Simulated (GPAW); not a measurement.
# A resonance of the K K edge of KF (Carobbiite, Fm-3m) against bond length

The cell was scaled uniformly, with the atoms at fixed fractional places, and the K K spectrum of atom 1 (6 F at 2.67 Å (octahedral, site symmetry m-3m) at V × 1) was computed each time (GPAW, PBE, full core hole (charged cell), 12-atom cell with 6.5 Å between holes, 3×3×3 k points, dipole transitions, Gaussian full width 0.9 eV up to 4 eV, rising linearly to 3.5 eV at 25 eV). One of the maxima over 12 eV that can be followed through the series is drawn at random; its energy counts from each run's own zero, the lowest empty level, and is refined by a parabola through three grid points.

| volume | nearest distance R (Å) | maximum (eV) |
| --- | --- | --- |
| V × 0.94 | 2.617 | 25.44 |
| V × 1 | 2.672 | 24.44 |
| V × 1.03 | 2.698 | ? |
| V × 1.09 | 2.750 | 23.20 |

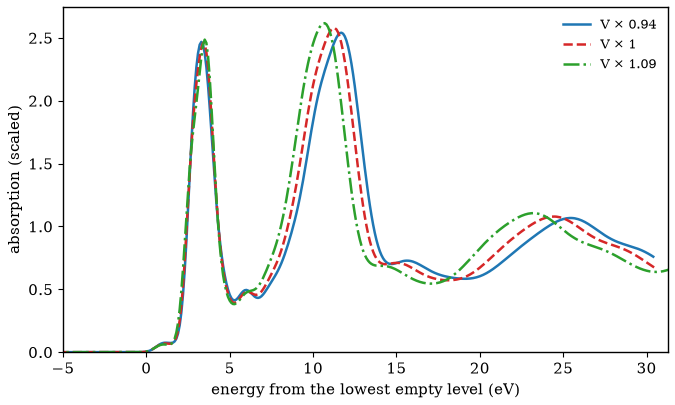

The spectra of the runs whose value is given.

Question: A scattering resonance should follow E = a + b/R². Fit this to the given rows and predict the maximum at V × 1.03.

With x = 1/R²: 0.14601, 0.14006 and 0.13223 Å⁻², mean 0.13943; the mean of E is 24.360 eV. Σ(x − x̄)(E − Ē) = 0.01551 and Σ(x − x̄)² = 9.553e-05, so b = 162.3 eV Å² and a = 24.360 − 162.3 × 0.13943 = 1.72 eV. The line passes the given rows within 0.02 eV. At R = 2.698 Å, x = 0.13738 and E = 24.03 eV. The run gives 23.99 eV: the interpolation misses by +0.04 eV, against a total move of 2.24 eV over the series. The offset a shouldn't be read as the rule's energy origin: the zero itself moves with volume. Over so small a range of R any smooth trend fits this form. The mesh is coarse (0.39 Å⁻¹ between points), so small maxima may be mesh ripples. The structure is a published determination, not relaxed.

Measured cost of this study's runs, whether or not they are used above (GPAW, PBE, KF, cutoff 500 eV), all on 4 MPI ranks of Arm Neoverse V2, shared host:

| run | atoms | k-mesh | spectrum's k-mesh | empty bands | core hole | wall time |
| --- | --- | --- | --- | --- | --- | --- |
| SCF | 2 | 8×8×8 | – | – | – | 4.2 s |
| core-level spectrum | 12 | 3×2×3 | 3×3×3 | 139 | FCH | 1.9 min |
| core-level spectrum | 12 | 3×2×3 | 3×3×3 | 131 | FCH | 2.2 min |
| core-level spectrum | 12 | 3×2×3 | 3×3×3 | 143 | FCH | 2 min |
| core-level spectrum | 12 | 3×2×3 | 3×3×3 | 151 | FCH | 2.3 min |

[Hosts, paths, dates, database ids (printed as entryN), source tags and the programs' standing remarks are cut or masked in the printed files.]

[Lists of maxima count a maximum above −3 eV only where it reaches 4 % of the highest in the window and stands out from its surroundings by 2 % of it (1.5 % where it reaches 55 %); shoulders and weaker maxima are passed over, and of the rest the first, up to two pre-edge ones and the few strongest are named.]
